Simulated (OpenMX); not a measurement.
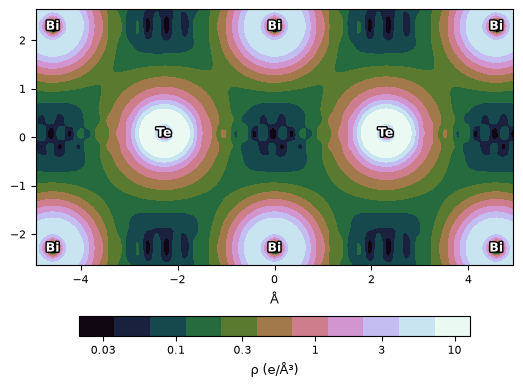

*BiTe. Valence electron density on the (011) plane of the conventional cell.*

Space group P1; changed on purpose from its base cell (atoms moved at random by about 0.05 A); not relaxed (largest force 0.3 eV/Å); computed pressure about 3 GPa in this cell.

Level of theory: OpenMX Kohn-Sham DFT of a periodic cell, PBE, OpenMX 2013 PBE set (OpenMX 3.8.5).

The density is the valence pseudo-density of a pseudopotential calculation; it isn't the true density close to the nuclei.

```
CELL_PARAMETERS angstrom
-3.23500 0.00000 -3.23500
-3.23500 3.23500 0.00000
0.00000 3.23500 -3.23500
ATOMIC_POSITIONS crystal
Bi 0.00204 0.98294 0.02382
Te 0.50944 0.49611 0.50219
```

Question: Interpret the plot.

Answer:
- The plane passes through Bi and Te nuclei.
- Bi–Te (3.17 Å): the density is about 0.23 e/Å³ at the midpoint.
- Bi–Te (3.28 Å): ρ at the midpoint is about 0.19 e/Å³.
- The density dies away to nearly zero in the voids.

Timing: the PBE single point behind this (2 atoms in its input) needed 3.5 min of wall time on one thread of Arm Neoverse N1. Command: `openmx BiTe.dat -nt 1 > BiTe.std`. The host was shared with other jobs, which can slow a run.
